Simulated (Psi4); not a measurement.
**PBE0/6-311+G(d,p) run of CHCl3 (chloroform)**

What is the energy change on altering one bond length of CHCl3 (chloroform) at PBE0/6-311+G**? 

The results are computed with Psi4 1.11.

1 further run of the same task is left out (set aside as unsound or not needed).

**Measured values to compare with.**

From NIST CCCBDB, for the gas: dipole moment 1.01 D.

How close the calculation comes is told below.

## 1. The structure to begin with

CHCl3: 5 atoms, total charge 0, spin state singlet. As SMILES, `ClC(Cl)Cl`. Geometry: relaxed at PBE0-D4/def2-TZVP.

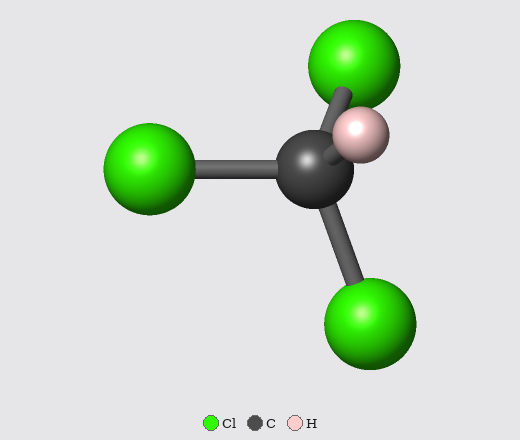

Viewed from a chosen angle; chlorine green, carbon dark grey, hydrogen pink.

## 2. Energy and gradient at PBE0/6-311+G(d,p)

job.py reads:

```python
import psi4

psi4.set_memory(2200000000)
psi4.set_num_threads(1)
psi4.core.set_output_file('psi4.out', False)

molecule = psi4.geometry("""
0 1
Cl    -0.671480     0.393200     1.545220
C      0.050100     0.086910    -0.029470
Cl     1.233860    -1.211460     0.056410
Cl    -1.182490    -0.256800    -1.236530
H      0.570000     0.988150    -0.335650
symmetry c1
""")

psi4.set_options(dict(puream=True, e_convergence=1e-09, d_convergence=1e-08, scf_type='pk', dft_radial_points=99, dft_spherical_points=590))

E, wfn = psi4.gradient('pbe0/6-311+G**', molecule=molecule, return_wfn=True)
psi4.oeprop(wfn, 'WIBERG_LOWDIN_INDICES', 'MULLIKEN_CHARGES', 'LOWDIN_CHARGES')
print('gradient / Eh bohr^-1')
print(E.np.round(6))
print(f'energy = {wfn.energy():.10f} Eh')
```

Run with:

```sh
$ python job.py
```

psi4.out, cut to the lines that bear on the results:

```text
[...]
  Running in c1 symmetry.
[...]
  Nuclear repulsion =  264.654464523761646
[...]
  Multiplicity = 1
[...]
  Nalpha       = 29
  Nbeta        = 29
[...]
    Number of basis functions: 118
[...]
   @RKS iter   1: -1418.79075396523012    8.10298e-02   2.93306e-03 DIIS/ADIIS
[...]
   @RKS iter   9: -1418.83621488497897   -1.19826e-10   9.74712e-09 DIIS
[...]
    Orbital Energies [Eh]
    ---------------------
    Doubly Occupied:
       1A   -101.757456     2A   -101.757443     3A   -101.757442
       4A    -10.416149     5A     -9.567793     6A     -9.567783
       7A     -9.567760     8A     -7.305220     9A     -7.305207
      10A     -7.305206    11A     -7.294548    12A     -7.294535
      13A     -7.294534    14A     -7.294443    15A     -7.294430
      16A     -7.294429    17A     -0.987946    18A     -0.876436
      19A     -0.876420    20A     -0.680318    21A     -0.538081
      22A     -0.504190    23A     -0.504182    24A     -0.378189
      25A     -0.378187    26A     -0.349174    27A     -0.349168
      28A     -0.344544    29A     -0.329873
[...]
  @RKS Final Energy: -1418.83621488497897
   => Energetics <=
    Nuclear Repulsion Energy =            264.6544645237616464
    One-Electron Energy =               -2484.5622286232837723
    Two-Electron Energy =                 869.0566187355418606
    DFT Exchange-Correlation Energy =     -67.9850695209988629
    Empirical Dispersion Energy =           0.0000000000000000
    VV10 Nonlocal Energy =                  0.0000000000000000
    Total Energy =                      -1418.8362148849789719
[...]
 Multipole Moments:
 ------------------------------------------------------------------------------------
     Multipole            Electronic (a.u.)      Nuclear  (a.u.)        Total (a.u.)
 ------------------------------------------------------------------------------------
 L = 1.  Multiply by 2.5417464519 to convert [e a0] to [Debye]
 Dipole X            :         -0.5628203            0.7874166            0.2245964
 Dipole Y            :         -0.9755499            1.3650882            0.3895383
 Dipole Z            :          0.3315093           -0.4636501           -0.1321408
 Magnitude           :                                                    0.4686628
[...]
  -Total Gradient:
     Atom            X                  Y                   Z
    ------   -----------------  -----------------  -----------------
       1        0.001630778146    -0.001645301088    -0.004266516665
       2       -0.000805818654    -0.001362930523     0.000493671174
       3       -0.003830224614     0.002955811401     0.000010558324
       4        0.003092073721     0.000219326954     0.003715356461
       5       -0.000089906659    -0.000163628727     0.000047643521
[...]
  Mulliken Charges: (a.u.)
   Center  Symbol    Alpha    Beta     Spin     Total
       1    CL     8.39181  8.39181  0.00000  0.21637
       2     C     3.49394  3.49394  0.00000 -0.98789
       3    CL     8.39185  8.39185  0.00000  0.21630
       4    CL     8.39185  8.39185  0.00000  0.21630
       5     H     0.33054  0.33054  0.00000  0.33892
   Total alpha = 29.00000, Total beta = 29.00000, Total charge =  0.00000
  Lowdin Charges: (a.u.)
   Center  Symbol    Alpha    Beta     Spin     Total
       1    CL     8.41670  8.41670  0.00000  0.16660
[...]
```

Standard output:

```text
gradient / Eh bohr^-1
[[ 1.631e-03 -1.645e-03 -4.267e-03]
 [-8.060e-04 -1.363e-03  4.940e-04]
 [-3.830e-03  2.956e-03  1.100e-05]
 [ 3.092e-03  2.190e-04  3.715e-03]
 [-9.000e-05 -1.640e-04  4.800e-05]]
energy = -1418.8362148850 Eh
```

Run time: 32 s. Hardware: 1 thread of Intel Xeon Platinum 8259CL at 2.50GHz (Skylake/Cascade Lake), shared host; peak memory 0.68 GiB.

## 3. The distorted shape: the energy at PBE0/6-311+G(d,p)

job.inp reads:

```
memory 2.2 GB

molecule m {
  0 1
  Cl     0.314615     0.668174     2.510890
  C      1.036195     0.361884     0.936200
  Cl     2.219955    -0.936486     1.022080
  Cl    -1.182490    -0.256800    -1.236530
  H      1.556095     1.263124     0.630020
  symmetry c1
}

set {
  basis                6-311+G**
  puream               true
  e_convergence        1e-09
  d_convergence        1e-08
  scf_type             pk
  dft_radial_points    99
  dft_spherical_points 590
}

E, wfn = energy('pbe0', return_wfn=True)
oeprop(wfn, 'DIPOLE', 'LOWDIN_CHARGES', 'WIBERG_LOWDIN_INDICES', title='PBE0')
print_variables()
```

Run with:

```sh
$ psi4 job.inp job.out -n 1
```

job.out, cut to the lines that bear on the results:

```text
[...]
  Running in c1 symmetry.
[...]
  Nuclear repulsion =  218.107461433922623
[...]
  Multiplicity = 1
[...]
  Nalpha       = 29
  Nbeta        = 29
[...]
    Number of basis functions: 118
[...]
   @RKS iter   1: -1418.55781828157365   -2.03482e-01   3.79756e-03 DIIS/ADIIS
[...]
   @RKS iter  14: -1418.71032932758862   -4.54747e-12   6.06447e-09 DIIS
[...]
    Orbital Energies [Eh]
    ---------------------
    Doubly Occupied:
       1A   -101.812637     2A   -101.812622     3A   -101.693373
       4A    -10.451528     5A     -9.620782     6A     -9.620757
       7A     -9.499051     8A     -7.357870     9A     -7.357854
      10A     -7.348930    11A     -7.348914    12A     -7.346791
      13A     -7.346775    14A     -7.236487    15A     -7.226406
      16A     -7.226397    17A     -0.995915    18A     -0.916905
      19A     -0.767422    20A     -0.717687    21A     -0.551486
      22A     -0.526571    23A     -0.466923    24A     -0.399888
      25A     -0.398041    26A     -0.382222    27A     -0.302819
      28A     -0.290999    29A     -0.290917
[...]
  @RKS Final Energy: -1418.71032932758862
   => Energetics <=
    Nuclear Repulsion Energy =            218.1074614339226230
    One-Electron Energy =               -2391.0376073041102245
    Two-Electron Energy =                 822.0411388643080954
    DFT Exchange-Correlation Energy =     -67.8213223217091894
    Empirical Dispersion Energy =           0.0000000000000000
    VV10 Nonlocal Energy =                  0.0000000000000000
    Total Energy =                      -1418.7103293275886244
[...]
 Multipole Moments:
 ------------------------------------------------------------------------------------
     Multipole            Electronic (a.u.)      Nuclear  (a.u.)        Total (a.u.)
 ------------------------------------------------------------------------------------
 L = 1.  Multiply by 2.5417464519 to convert [e a0] to [Debye]
 Dipole X            :          0.4572531            1.1611506            1.6184037
 Dipole Y            :         -0.9240193            1.4693044            0.5452851
 Dipole Z            :          1.5814613           -0.0976573            1.4838040
 Magnitude           :                                                    2.2623529
[...]
```

Wall time 25 s (1 thread of Intel Xeon Platinum 8259CL at 2.50GHz (Skylake/Cascade Lake), shared host); peak memory 0.68 GiB.

## 4. Results

At PBE0/6-311+G**:

| quantity | value |
| --- | --- |
| first shape: total energy | -1418.83621 Eh |
| first shape: dipole moment | 1.19 D |
| first shape: HOMO energy | -8.98 eV |
| first shape: LUMO energy | -1.01 eV |
| first shape: HOMO–LUMO gap | 7.97 eV |
| first shape: largest force on an atom | 0.250 eV/Å |
| distorted shape: total energy | -1418.71033 Eh |
| distorted shape: dipole moment | 5.75 D |
| distorted shape: HOMO energy | -7.92 eV |
| distorted shape: LUMO energy | -5.78 eV |
| distorted shape: HOMO–LUMO gap | 2.13 eV |
| energy change with the C2–Cl4 bond stretched from 1.759 to 3.166 Å | 3.426 eV |

What this shows: One bond (distorted shape) is far stretched, which a spin-restricted single reference describes badly; a broken-symmetry solution may lie lower. With the C2–Cl4 bond stretched from 1.759 to 3.166 Å the energy rises by 3.43 eV (79 kcal/mol). The first shape isn't relaxed at this level, so the change isn't measured from a minimum. A restricted reference can't describe the breaking bond well at this length. Mulliken charges (first shape) run from -0.99 on C2 to +0.34 on H5; in a basis this large or diffuse they mean little. The measured dipole moment is 1.01 D (NIST CCCBDB); the computed value is 0.18 D (18 %) too high.
